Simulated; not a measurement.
# GdNiSn (Pnma): melt, quench and glass, part 2 of 4

Aim: pack the atoms of GdNiSn (Pnma) at random at 1.08 times the crystal's volume, melt them at 2760 K, quench, and relax to a glass.

DFT PBE, scalar-relativistic, plane waves, PAW.

### 7 Positions and forces

Extended XYZ, with forces in eV/Å:

```xyz
18
Lattice="7.418 0.000 0.000 0.000 7.418 0.000 0.000 0.000 7.418" Properties=species:S:1:pos:R:3:forces:R:3 pbc="T T T" time_fs=78.0 T=2776 dE=2.6413
Gd    1.745    6.826    3.221    0.151   -0.138   -0.950
Gd    6.497    6.726    5.531    0.644   -0.191    0.502
Gd    5.449    6.183    2.459    0.468    1.146   -0.321
Gd    5.159    2.450    3.133    0.914    0.256   -1.684
Gd    2.428    0.192    0.296    0.735    1.295   -0.616
Gd    0.827    3.056    6.144   -2.273    0.112    1.252
Ni    3.405    5.852    6.759    0.118   -1.245   -0.007
Ni    3.261    3.438    6.139    0.220   -0.466    0.592
Ni    3.323    4.317    1.598    0.622    0.054    0.268
Ni    0.305    5.616    0.192    0.975    1.551   -0.260
Ni    1.668    5.322    4.898   -0.146   -1.105    1.849
Ni    7.364    1.176    3.846    0.070    0.680    0.426
Sn    5.558    4.509    7.590   -1.352   -1.317   -1.101
Sn    2.396    2.295    3.898   -0.214   -0.269   -0.800
Sn   -0.378    0.867    1.197    1.174    0.789   -1.270
Sn    5.138    1.865    6.528   -0.653   -0.877    0.236
Sn    8.253    3.992    1.914   -0.250   -0.336    1.640
Sn    4.204    4.955    4.532   -1.204    0.061    0.245
18
Lattice="7.418 0.000 0.000 0.000 7.418 0.000 0.000 0.000 7.418" Properties=species:S:1:pos:R:3:forces:R:3 pbc="T T T" time_fs=153.0 T=2521 dE=5.8754
Gd    1.562    7.000    3.417    1.710   -0.153    0.028
Gd    6.835    6.691    5.612   -1.560    0.873   -1.021
Gd    5.443    6.139    2.420    0.292    0.343   -1.208
Gd    5.146    2.216    3.318    1.317    0.075   -2.500
Gd    2.159    0.212    0.322    2.456    0.300   -0.819
Gd    0.624    3.223    6.336   -0.952   -1.575    0.037
Ni    3.382    5.797    6.722    2.691    1.234    3.054
Ni    3.096    3.144    6.251    0.380   -0.431    0.407
Ni    3.248    4.257    1.808    1.814    0.367   -0.254
Ni    0.298    5.645   -0.030    0.368   -0.202    2.436
Ni    2.119    4.954    5.441   -4.856    1.171   -3.212
Ni    7.609    1.737    3.831   -1.057   -1.328    0.501
Sn    5.287    4.200    7.448    0.283    3.248    1.879
Sn    2.428    2.588    3.796   -0.032   -1.405    1.091
Sn   -0.455    0.940    1.149   -0.230    0.722   -0.168
Sn    4.994    1.867    6.531    0.499   -5.017   -0.420
Sn    8.363    4.189    2.317   -3.302    1.049   -0.487
Sn    4.363    4.761    4.578    0.178    0.729    0.655
18
Lattice="7.418 0.000 0.000 0.000 7.418 0.000 0.000 0.000 7.418" Properties=species:S:1:pos:R:3:forces:R:3 pbc="T T T" time_fs=228.0 T=3135 dE=3.6116
Gd    1.741    7.177    3.435    0.677   -0.750    0.161
Gd    6.543    6.533    5.778    0.295    0.320    0.365
Gd    5.451    5.990    2.279   -0.159    1.463    0.164
Gd    5.527    2.333    3.486   -1.869    0.823   -2.102
Gd    2.372    0.503    0.326    0.874   -0.561   -1.151
Gd    0.362    3.338    6.340   -0.120   -0.970    0.450
Ni    3.674    5.891    6.713   -1.449    1.515    1.127
Ni    2.962    2.978    6.468    0.356    0.696    0.290
Ni    2.986    3.859    1.788    0.379    0.165   -0.278
Ni    0.058    5.305    0.743   -0.847    2.527   -3.208
Ni    1.388    5.302    5.356    1.565    0.479   -0.345
Ni    7.502    1.526    4.404    0.826   -0.783    0.729
Sn    4.948    4.112    7.568    1.082   -0.600    1.055
Sn    2.400    2.705    3.992    0.381   -1.259    0.119
Sn   -0.220    1.112    1.203   -1.246   -0.077    0.384
Sn    5.016    1.499    6.563   -0.297   -1.057    0.106
Sn    8.047    4.326    2.597    0.639   -1.663    3.733
Sn    4.267    4.861    4.740   -1.087   -0.267   -1.597
18
Lattice="7.418 0.000 0.000 0.000 7.418 0.000 0.000 0.000 7.418" Properties=species:S:1:pos:R:3:forces:R:3 pbc="T T T" time_fs=306.0 T=2832 dE=5.2125
Gd    2.085    7.146    3.439   -0.234   -0.316   -1.877
Gd    6.793    6.324    5.825   -0.857    2.131   -0.499
Gd    5.357    5.906    2.121   -2.636    2.048    1.342
Gd    5.593    2.542    3.236   -0.139   -1.022   -0.819
Gd    2.169    0.559   -0.034    1.263   -0.509   -0.671
Gd    0.458    3.578    6.233    1.436   -0.936   -0.217
Ni    3.625    5.855    6.942    0.052   -0.373    0.107
Ni    2.914    2.848    6.621    0.217    0.447   -0.800
Ni    3.034    3.437    1.374   -0.104    0.323    1.288
Ni   -0.470    5.249    0.863    3.486   -0.054   -0.630
Ni    1.952    5.887    5.331   -0.187   -1.741    0.664
Ni    7.843    1.441    4.608   -0.987    0.044    0.129
Sn    5.137    3.941    7.327   -0.945    3.743    1.983
Sn    2.572    2.513    3.944    1.195    0.325    0.506
Sn   -0.428    0.881    1.123    0.002    0.071    0.710
Sn    5.250    1.713    6.461   -0.135   -5.663   -2.490
Sn    8.215    4.179    2.726    0.367    0.891    0.071
Sn    4.391    4.893    4.617   -1.796    0.591    1.203
18
Lattice="7.418 0.000 0.000 0.000 7.418 0.000 0.000 0.000 7.418" Properties=species:S:1:pos:R:3:forces:R:3 pbc="T T T" time_fs=384.0 T=2598 dE=4.9473
Gd    2.184    6.925    3.196   -1.298   -0.542   -0.227
Gd    6.912    6.544    5.770    0.140    0.348   -0.886
Gd    5.053    5.713    2.252    1.134    1.358   -0.872
Gd    5.356    2.396    3.337    1.326   -0.020   -2.637
Gd    2.039    0.543    0.032    2.456   -0.406   -1.395
Gd    0.699    3.636    5.902   -2.569   -3.001    2.078
Ni    3.528    5.842    6.917   -0.879    0.212    1.129
Ni    2.932    2.811    6.609    1.592    0.287   -1.496
Ni    3.326    3.457    1.241   -0.282    0.528    2.207
Ni    0.074    5.404    0.837    0.075    1.152   -0.368
Ni    1.941    5.230    5.172    1.044    2.326   -0.571
Ni    7.806    1.403    4.426   -1.856   -0.627   -0.007
Sn    5.414    4.324    7.282    0.277   -1.944    0.610
Sn    2.524    2.209    3.899    1.376    1.061    0.055
Sn   -0.483    0.824    1.082   -1.318    0.282    1.230
Sn    5.136    1.468    6.193   -0.946   -0.269    1.498
Sn    8.303    4.191    2.741    0.018   -0.480    0.182
Sn    4.381    4.954    4.832   -0.289   -0.265   -0.530
18
Lattice="7.418 0.000 0.000 0.000 7.418 0.000 0.000 0.000 7.418" Properties=species:S:1:pos:R:3:forces:R:3 pbc="T T T" time_fs=459.0 T=2881 dE=4.1501
Gd    2.192    7.007    3.254   -0.137    1.155   -0.958
Gd    6.928    6.734    5.439   -0.782   -0.206    0.162
Gd    5.297    6.074    2.240    0.452   -0.571   -0.115
Gd    5.647    2.400    3.182   -0.983    0.606   -0.920
Gd    2.251    0.352    0.149   -1.013    0.348   -0.786
Gd    0.820    3.636    6.180   -2.299   -1.589    1.951
Ni    3.704    5.887    7.685    0.012   -1.061   -0.724
Ni    3.105    2.852    6.590   -0.297    1.523    0.673
Ni    3.344    3.668    1.248   -0.643    0.472    2.046
Ni    0.019    5.512    0.533    0.005    0.512    0.148
Ni    1.793    5.361    4.933   -0.997    0.680    0.260
Ni    7.836    1.400    4.006   -1.353   -0.464   -0.643
Sn    5.414    3.892    7.241    0.630    1.805    1.037
Sn    2.499    2.387    4.299    3.017   -0.521   -2.405
Sn   -0.562    0.682    0.873    1.263    1.424    0.674
Sn    4.806    1.328    6.407    1.183   -2.660   -0.878
Sn    8.319    4.402    2.613   -0.208   -0.960   -0.344
Sn    4.079    4.989    4.741    2.151   -0.492    0.821
```

### 8 The quench, with velocities drawn anew

File input.yaml:

```yaml
crystal:
  lattice:
    - [7.4177751643, 0.0, 0.0]
    - [0.0, 7.4177751643, 0.0]
    - [0.0, 0.0, 7.4177751643]
  atoms:
    - { symbol: Gd, position: [0.2955644606, 0.9446237495, 0.4386448413], spin: 7.66 }
    - { symbol: Gd, position: [0.9340055946, 0.9078763028, 0.733302187], spin: 7.66 }
    - { symbol: Gd, position: [0.7140494025, 0.8187896382, 0.3019301998], spin: 7.66 }
    - { symbol: Gd, position: [0.76125722, 0.3235881019, 0.4289819174], spin: 7.66 }
    - { symbol: Gd, position: [0.3034564489, 0.0474055178, 0.0201533383], spin: 7.66 }
    - { symbol: Gd, position: [0.1105592093, 0.4902020945, 0.833122498], spin: 7.66 }
    - { symbol: Ni, position: [0.4992876975, 0.7936561587, 0.035982596] }
    - { symbol: Ni, position: [0.4185248356, 0.3844741474, 0.8883755922] }
    - { symbol: Ni, position: [0.4508059619, 0.4945504296, 0.1682208149] }
    - { symbol: Ni, position: [0.0025392947, 0.7431388627, 0.0718061784] }
    - { symbol: Ni, position: [0.2417715089, 0.7227184061, 0.6650772108] }
    - { symbol: Ni, position: [0.0564053429, 0.1887437953, 0.5400205747] }
    - { symbol: Sn, position: [0.7298857469, 0.5246533035, 0.9761679696] }
    - { symbol: Sn, position: [0.3369194125, 0.3217902954, 0.5796129161] }
    - { symbol: Sn, position: [0.9242496827, 0.0919942145, 0.1176419941] }
    - { symbol: Sn, position: [0.6479223237, 0.1790008525, 0.8637815451] }
    - { symbol: Sn, position: [0.1214320464, 0.5934818605, 0.3521961694] }
    - { symbol: Sn, position: [0.5499154209, 0.6726260128, 0.6391607976] }
basis:
  ecutwfc: 420
kpoints:
  mp_grid: { grid: [1, 1, 1] }
hamiltonian:
  xc: pbe
scf:
  occupations: { method: gaussian, width: 0.1 }
  lower_state_search: "off"
  convergence: { dr2_threshold: 1.0e-06 }
output:
  forces: true
  stress: true
  eigenvalues: true
  populations: true
magnetization:
  spin_polarized: true
md:
  timestep: 3.0
  n_steps: 127
  ensemble: nvt_langevin
  friction: 0.04
  temperature: 2760
  initial_velocities: maxwell_boltzmann
  seed: 793290
  temperature_schedule: [{ n_steps: 127, end_temperature: 300 }]
```

Command:

```sh
$ dft run input.yaml --threads 8 --pin off --max-ram 14336MiB --backend cpu --events-out ev --progress --plain --runs-dir out
```

Standard output, cut to the lines that bear on the results:

```text
Warning: md: disabling space-group detection — thermal motion breaks the input geometry's symmetry, so no spatial operation reduces the k-mesh or symmetrises the density; time reversal is kept, so that k and −k are solved as one point where they differ and the mesh holds both, and exact [...]
Warning: scf.convergence.dr2_threshold = 1e-6 eV is looser than this run's default, which is 1e-7 eV or tighter. The error in the forces grows as the threshold's square root, so leave the key out unless less accurate forces are enough
Warning: output.stress: scf.convergence.dr2_threshold = 1e-6 eV is looser than the 1.8e-9 eV advised for a printed stress (1e-10 eV for each atom of the cell: 18). What an SCF threshold leaves in a stress goes as its square root, and in the free energy as the threshold itself, and one [...]
Warning: RAYON_NUM_THREADS=8 ignored (pool sized by the plan → 8); use --threads N
[...]
Bands: 208, of which v1, the nominal top of the filled ones, is band 150 counted from 1 (149 counted from 0)
Symmetry: 1 space group operations
k-points: 1
[...]
Starting moments: Σ|m| = 45.96 μB on 6 of 18 sites
[...]
SCF iter   1: F=—  HF=-127169.964483 eV  |F-HF|=—  |Δ(HF+E_count)|=         —  Δρ=1.98e-1 (↑1.72e-1 ↓1.98e-1)  dr2=3.71e2  dr2_m=7.76e1  M=39.941 μB ∫|m|=41.042 μB  β_m=0.04  ethr=3.10e-3  ⟨swp⟩=6.0  Hψ=1576  notcnv=0
[...]
spin=Collinear: Kerker preconditioning applied to the charge; magnetization (m = ρ↑ − ρ↓) channel mixes plain (no charge-response kernel on spin).
[...]
spin-set hold released at iteration 6 (site moments contracting): the magnetisation degrees of freedom join the quasi-Newton model from the next iteration; the mixer history was flushed
[...]
SCF iter  24: F=—  HF=-127177.832524 eV  |F-HF|=—  |Δ(HF+E_count)|=   2.56e-6  Δρ=3.28e-4 (↑3.28e-4 ↓1.70e-4)  dr2=8.94e-4  dr2_m=4.86e-5  M=42.197 μB ∫|m|=43.496 μB  β_m=0.36  ethr=1.25e-7  ⟨swp⟩=2.0  Hψ=626  notcnv=0  defer=59
```

### 9 More of the same log: quench, thermostat set-point from 2760 to 300 K

The log, continued, cut to the lines that bear on the results:

```text
SCF iter  25: F=—  HF=-127177.832494 eV  |F-HF|=—  |Δ(HF+E_count)|=   3.03e-5  Δρ=1.86e-4 (↑1.86e-4 ↓5.89e-5)  dr2=2.14e-4  dr2_m=2.51e-5  M=42.197 μB ∫|m|=43.498 μB  β_m=0.43  ethr=1.25e-7  ⟨swp⟩=2.0  Hψ=466  notcnv=0  defer=59
[...]
md step    51: t =   153.00 fs  T =  1619.4 K (target 1781.8 K)  F+E_penalty+E_count = -127179.03450967 eV  E_kin = 3.767847 eV  P_inst = 7.9180 GPa  (17 SCF iters)
[...]
md step    67: t =   201.00 fs  T =  1514.5 K (target 1471.9 K)  F+E_penalty+E_count = -127179.58717833 eV  E_kin = 3.523727 eV  P_inst = 6.1210 GPa  (13 SCF iters)
md step    68: t =   204.00 fs  T =  1454.5 K (target 1452.5 K)  F+E_penalty+E_count = -127179.54959987 eV  E_kin = 3.384245 eV  P_inst = 6.0781 GPa  (15 SCF iters)
```

### 10 The output, continued: quench, thermostat set-point from 2760 to 300 K

The log, continued, cut to the lines that bear on the results:

```text
md step    69: t =   207.00 fs  T =  1359.3 K (target 1433.1 K)  F+E_penalty+E_count = -127179.57287288 eV  E_kin = 3.162744 eV  P_inst = 5.9340 GPa  (16 SCF iters)
[...]
md step    83: t =   249.00 fs  T =  1670.6 K (target 1162.0 K)  F+E_penalty+E_count = -127180.15650427 eV  E_kin = 3.886853 eV  P_inst = 5.9514 GPa  (15 SCF iters)
[...]
     5     Gd     18.0612     7.1148
     6     Ni     17.6538     0.0562
     7     Ni     17.7255     0.0903
     8     Ni     17.6352    -0.0356
     9     Ni     17.6211    -0.0645
    10     Ni     17.6472     0.0233
    11     Ni     17.6655    -0.0052
    12     Sn     14.2239    -0.0400
    13     Sn     14.2534    -0.0010
    14     Sn     14.2611    -0.0684
    15     Sn     14.1859    -0.0092
    16     Sn     14.2577     0.0210
    17     Sn     14.2016    -0.0513
  spilling = 0.004193 (of n_electrons = 300.000000)
```

Run time: 15 min. Hardware: 8 threads of Arm Neoverse N1, shared host; peak memory 0.98 GiB.

### 11 What the atoms did

The trajectory, every 10 steps (energies from step 0); msd is the mean square displacement from the start, the centre of mass held:

```tsv
time (fs)	T (K)	potential energy change (meV/atom)	pressure (GPa)	msd Ni (Å²)	msd Sn (Å²)	msd Gd (Å²)
0.0	2607	0.0	10.2	0.000	0.000	0.000
30.0	2750	-41.9	8.1	0.053	0.024	0.028
60.0	2071	1.6	7.7	0.169	0.070	0.082
90.0	2885	-2.4	8.2	0.257	0.128	0.146
120.0	2132	-10.6	8.6	0.289	0.179	0.145
150.0	1948	-64.4	8.2	0.270	0.224	0.145
180.0	1703	-119.4	6.0	0.197	0.312	0.159
210.0	1466	-101.2	5.8	0.205	0.343	0.149
240.0	1731	-133.0	5.6	0.276	0.366	0.163
270.0	1078	-120.6	6.1	0.329	0.385	0.199
300.0	951	-124.6	5.9	0.367	0.370	0.220
330.0	919	-159.4	5.3	0.484	0.364	0.223
360.0	538	-194.7	4.2	0.557	0.365	0.244
381.0	474	-219.2	3.5	0.576	0.350	0.271
```

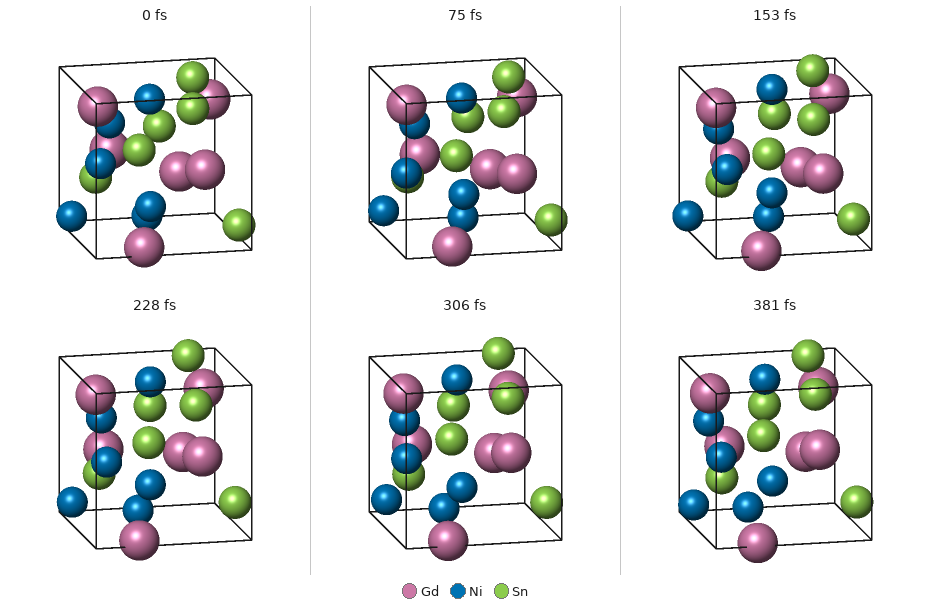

The system at six times, viewed slightly off an axis. Each atom of the cell is drawn once. Atoms are followed across the cell's faces.

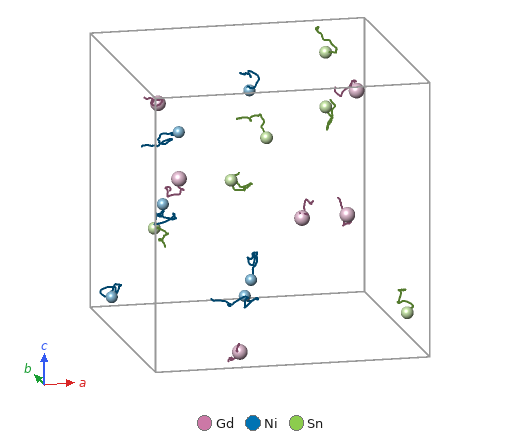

The track of every atom over the whole run, drawn from its starting place (pale balls).

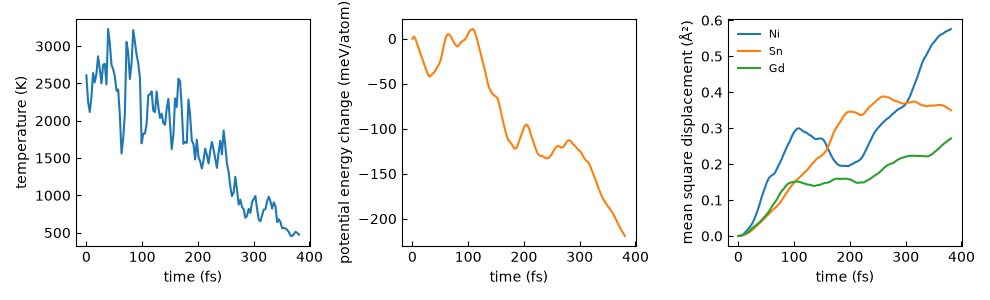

Traces against time; each panel has its own scale.

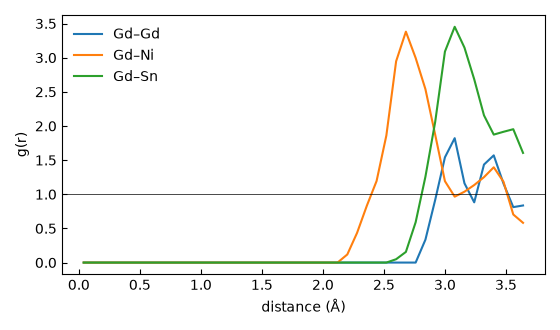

Pair distribution functions over the second half of the run, in bins of 0.08 Å, lightly smoothed, out to 3.7 Å.

First peaks of g(r) that rise above 1 (not always the tallest), and, where a minimum follows, the mean number of second-named atoms round a first-named one up to the next minimum:

```tsv
pair	peak (Å)	height	minimum (Å)	neighbours
Gd–Gd	3.08	1.8	-	-
Gd–Ni	2.68	3.4	-	-
Gd–Sn	3.08	3.5	-	-
```

### 12 Snapshots as a file

Extended XYZ, with forces in eV/Å:

```xyz
18
Lattice="7.418 0.000 0.000 0.000 7.418 0.000 0.000 0.000 7.418" Properties=species:S:1:pos:R:3:forces:R:3 pbc="T T T" time_fs=63.0 T=1561 dE=0.0920
Gd    2.185    7.037    3.055   -0.731   -1.266    1.168
Gd    6.779    6.725    5.515    0.980   -0.992   -0.068
Gd    5.235    5.970    2.378    2.010    0.598    0.105
Gd    5.817    2.733    2.908   -2.640   -0.709    0.267
Gd    2.115    0.105    0.300    2.249    0.022   -3.566
Gd    0.645    3.415    6.311    3.455   -1.843   -1.472
Ni    4.128    6.186    0.102    0.388   -0.743   -0.398
Ni    3.068    2.667    6.704   -0.568    1.535    0.692
Ni    3.625    4.136    1.600   -0.886   -0.162   -0.249
Ni    0.118    5.502    0.696   -0.054    0.569   -0.113
Ni    1.608    5.357    4.916   -0.299    0.045    0.046
Ni    0.181    1.158    3.718    0.616    0.719    0.110
Sn    5.680    3.812    7.232   -4.123    1.882    1.890
Sn    2.731    2.261    4.048    0.238    0.768    0.308
Sn    7.027    0.717    1.023   -1.856    1.012    0.720
Sn    4.864    1.285    6.321   -0.025   -0.914   -0.047
Sn    0.923    4.226    2.652    1.364    0.341    0.144
Sn    4.060    5.260    5.063   -0.120   -0.863    0.461
18
Lattice="7.418 0.000 0.000 0.000 7.418 0.000 0.000 0.000 7.418" Properties=species:S:1:pos:R:3:forces:R:3 pbc="T T T" time_fs=126.0 T=2391 dE=-0.4613
Gd    2.201    6.822    3.009    0.456    1.763   -1.428
Gd    6.788    6.451    5.756   -1.089    1.013   -1.038
Gd    5.380    5.984    2.375   -0.140    1.072    1.252
Gd    5.639    2.830    2.785   -0.679   -0.546    2.407
Gd    2.190    0.329    0.049    0.095   -0.470   -0.873
Gd    0.775    3.221    6.256    0.293    0.270   -0.208
Ni    3.697    5.812    0.118    0.081   -0.773    2.122
Ni    3.265    2.550    7.041   -0.952    1.581    0.762
Ni    3.503    4.024    1.858    0.478   -0.228   -0.935
Ni   -0.184    5.898    0.646    1.950   -1.991    0.726
Ni    1.307    5.630    4.675    1.098   -2.031    1.801
Ni    0.461    1.209    3.584   -0.233    0.843    0.370
Sn    5.567    3.876    7.469   -0.779    0.872   -0.666
Sn    2.801    2.180    4.113    0.426    0.197   -0.505
Sn    6.735    0.869    1.122    1.053    0.515   -0.714
Sn    4.952    1.315    6.019    0.802   -0.198   -0.735
Sn    1.211    4.204    2.495   -1.896   -0.909   -0.133
Sn    3.987    5.422    5.271   -0.963   -0.978   -2.205
18
Lattice="7.418 0.000 0.000 0.000 7.418 0.000 0.000 0.000 7.418" Properties=species:S:1:pos:R:3:forces:R:3 pbc="T T T" time_fs=192.0 T=1684 dE=-2.0296
Gd    2.003    6.918    2.852   -0.131   -0.936    0.596
Gd    6.725    6.432    5.738   -0.248    0.717   -0.355
Gd    5.402    6.153    2.681    0.276    0.284   -0.636
Gd    5.590    2.715    3.161    0.531    1.513    0.043
Gd    2.005    0.268   -0.034    0.791    0.283   -1.823
Gd    0.553    3.282    6.302    0.486   -0.537   -0.050
Ni    3.349    5.579    0.186   -0.985   -0.290    1.511
Ni    3.064    2.745    7.081    0.177   -0.184   -0.134
Ni    3.430    3.723    1.873   -0.070   -0.109    0.759
Ni    0.065    5.655    0.550    0.679    0.077    0.981
Ni    1.557    5.210    4.766   -2.644   -0.238   -0.644
Ni    0.730    1.393    3.664   -1.034    0.884    0.113
Sn    5.321    4.145    7.707    0.718   -0.437   -0.564
Sn    2.995    2.233    4.228   -2.690    0.844   -0.857
Sn    6.771    1.054    1.327    1.032   -1.081   -1.965
Sn    4.897    1.452    5.826    1.122   -0.612    2.637
Sn    1.023    3.969    2.405   -0.347   -0.054    0.392
Sn    3.754    5.386    5.227    2.336   -0.124   -0.004
18
Lattice="7.418 0.000 0.000 0.000 7.418 0.000 0.000 0.000 7.418" Properties=species:S:1:pos:R:3:forces:R:3 pbc="T T T" time_fs=255.0 T=1315 dE=-2.2075
Gd    1.849    6.829    2.957    0.188    0.007   -0.717
Gd    6.482    6.602    5.364    1.083    0.224    2.008
Gd    5.533    5.988    2.632   -0.149    1.117   -0.475
Gd    5.595    2.888    3.325   -0.281    0.121   -0.073
Gd    2.025    0.389   -0.003    0.771    0.021   -1.507
Gd    0.629    3.295    6.362   -0.418    0.868    0.114
Ni    3.191    5.505    0.116   -0.989   -0.215    1.510
Ni    3.109    2.916    7.015   -0.269   -0.310   -0.302
Ni    3.241    3.577    1.876    0.899    0.013    0.053
Ni    0.199    5.937    0.755    0.066   -0.720   -0.315
Ni    1.188    5.201    4.629   -0.408   -0.522    0.308
Ni    0.575    1.532    3.593   -0.893   -0.141    0.798
Sn    5.218    4.178    7.820    1.337   -0.004   -1.298
Sn    2.762    2.423    4.096    1.111   -0.257    1.535
Sn    6.791    1.004    1.425   -0.032   -0.358   -1.602
Sn    5.067    1.701    6.139   -0.819   -0.109    0.852
Sn    0.921    3.782    2.424   -1.067    1.264   -0.668
Sn    3.625    5.607    5.173   -0.130   -1.000   -0.223
18
Lattice="7.418 0.000 0.000 0.000 7.418 0.000 0.000 0.000 7.418" Properties=species:S:1:pos:R:3:forces:R:3 pbc="T T T" time_fs=318.0 T=810 dE=-2.5286
Gd    1.800    6.794    3.099   -0.098    2.127   -2.037
Gd    6.335    6.669    5.465    0.847   -0.423    1.465
Gd    5.516    6.068    2.620    0.050    1.647    0.352
Gd    5.610    3.072    3.380   -0.830   -0.374    0.191
Gd    2.005    0.488   -0.035    1.363   -0.484   -1.423
Gd    0.510    3.334    6.412   -0.316    0.960    0.009
Ni    2.867    5.373    0.312    0.184    0.099    0.411
Ni    3.015    2.984    6.987    0.488   -0.192   -0.230
Ni    3.393    3.490    1.809   -0.344   -0.460    1.084
Ni    0.379    5.990    0.714   -0.595   -0.800    0.035
Ni    1.040    5.255    4.625   -1.381   -1.172    0.721
Ni    0.354    1.806    3.649    0.417   -1.018    1.125
Sn    5.297    4.350    7.815   -0.027   -0.127   -1.884
Sn    2.681    2.696    4.304    1.158   -1.098    0.468
Sn    6.883    1.021    1.406   -0.539    0.099   -1.006
Sn    5.145    1.708    6.343   -1.269    0.996    0.845
Sn    0.960    3.842    2.403   -0.267    1.064   -1.619
Sn    3.423    5.554    5.150    1.158   -0.844    1.492
18
Lattice="7.418 0.000 0.000 0.000 7.418 0.000 0.000 0.000 7.418" Properties=species:S:1:pos:R:3:forces:R:3 pbc="T T T" time_fs=381.0 T=474 dE=-3.9456
Gd    1.887    6.790    2.996   -0.454    0.486   -0.030
Gd    6.365    6.747    5.575    0.817   -0.400    0.752
Gd    5.612    6.142    2.675   -0.193    0.590    0.038
Gd    5.572    3.133    3.486    0.760   -0.616    0.000
Gd    1.973    0.479   -0.136    0.661   -0.806   -1.322
Gd    0.380    3.352    6.429    0.361   -0.167   -0.507
Ni    2.656    5.290    0.393    0.201    0.354    0.569
Ni    2.927    3.068    7.023    0.646   -0.331    0.671
Ni    3.400    3.484    2.028    0.978   -0.280   -0.375
Ni    0.159    5.698    0.544   -0.048    0.533    0.313
Ni    0.722    5.066    4.675    0.161    0.054   -1.059
Ni    0.540    1.763    3.741   -0.359   -0.379    0.219
Sn    5.294    4.318    7.712   -1.357    0.680    0.237
Sn    2.764    2.618    4.443    0.147   -0.981   -0.057
Sn    6.844    1.046    1.410    0.200    0.485   -0.442
Sn    5.011    1.676    6.519   -0.951    0.758    0.584
Sn    1.059    3.835    2.233   -1.310    0.128   -0.077
Sn    3.458    5.370    5.224   -0.263   -0.107    0.488
```

(Continued in part 3 of 4.)
